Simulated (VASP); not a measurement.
# The band structure of ZrO₂

ZrO₂ in the cubic space group Fm3̄m, with a = 5.143 Å. The bands below were taken from a TB-mBJ calculation with spin–orbit coupling by VASP (a plane-wave cutoff of 460 eV and 8 × 8 × 8 k-points). Dots are the computed points. Zero is the top of the valence band.

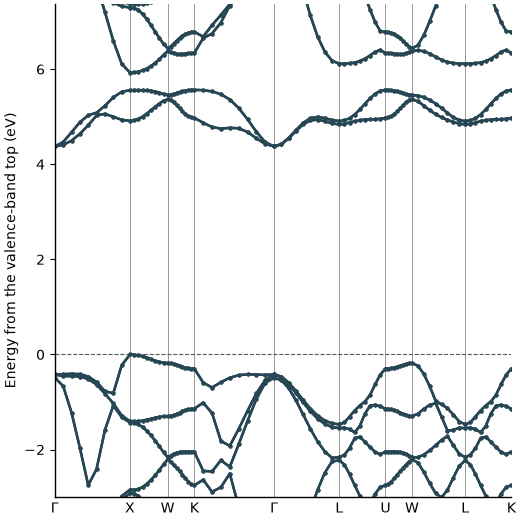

On the lines shown, the highest filled state is at X, the lowest empty one at Γ. That makes an indirect gap of 4.38 eV. Vertical transitions start at 4.80 eV, at Γ. Pure ZrO₂ takes this form only at high temperature.

| point | highest filled (eV) | lowest empty (eV) | difference (eV) |
| --- | --- | --- | --- |
| Γ | −0.42 | 4.38 | 4.80 |
| X | 0.00 | 4.91 | 4.91 |
| W | −0.18 | 5.37 | 5.55 |
| K | −0.30 | 4.98 | 5.27 |
| L | −1.47 | 4.84 | 6.31 |
| U | −0.30 | 4.98 | 5.27 |

Run time: 3.4 min on 4 MPI ranks of AMD EPYC 7R43 (Zen 3), shared host (VASP, SCF and bands, TB-mBJ, spin-orbit, ZrO2, 3 atoms, k-mesh 8×8×8, cutoff 460 eV).
